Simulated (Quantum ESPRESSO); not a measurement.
# Electron–phonon coupling in Al

Aluminum (Al), cubic, space group Fm3̄m (No. 225); a = 4.036 Å. Computed with PBE in Quantum ESPRESSO: phonons by linear response on 6 × 6 × 6 wavevectors, at the computed lattice constants.

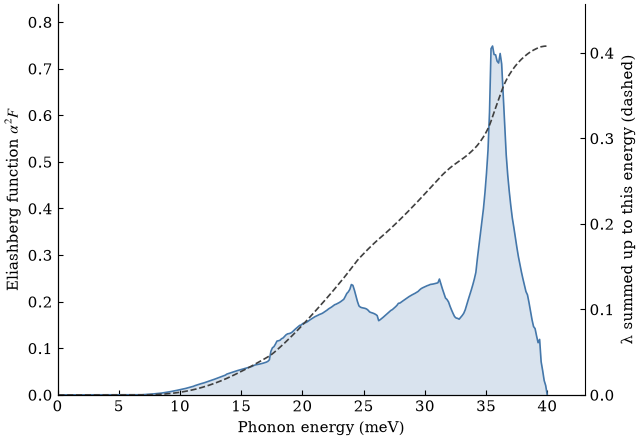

α²F counts the phonons at each energy, weighted by how strongly they scatter electrons at the Fermi level; λ is twice the integral of α²F(ω)/ω. The dashed line ends at λ = 0.41. Phonons under 27.9 meV supply half of it. The logarithmic mean of the phonon energies, weighted by the coupling, is 26.3 meV. With μ* = 0.1 for the Coulomb repulsion the Allen–Dynes formula turns these numbers into a superconducting transition near 1 K, an estimate that depends strongly on λ and μ*. The measured transition lies at 1.18 K.

Measured cost of this study's runs, whether or not they are used above (PBE, Al, 1 atom, k-mesh 18×18×18, cutoff 40 Ry, q-mesh 6×6×6), on shared hosts:

| program | run | hardware | wall time |
| --- | --- | --- | --- |
| Quantum ESPRESSO's ph.x | phonons by linear response | 4 MPI ranks of Intel Xeon at 2.70GHz | 38 min |
| Quantum ESPRESSO's matdyn.x | phonon density of states, Eliashberg function | 1 thread of Intel Xeon at 2.70GHz | 22 s |

Each time is that of one step. Some steps read the files of earlier runs, which need not all be listed here.

[This study's Quantum ESPRESSO runs used version 7.5.]
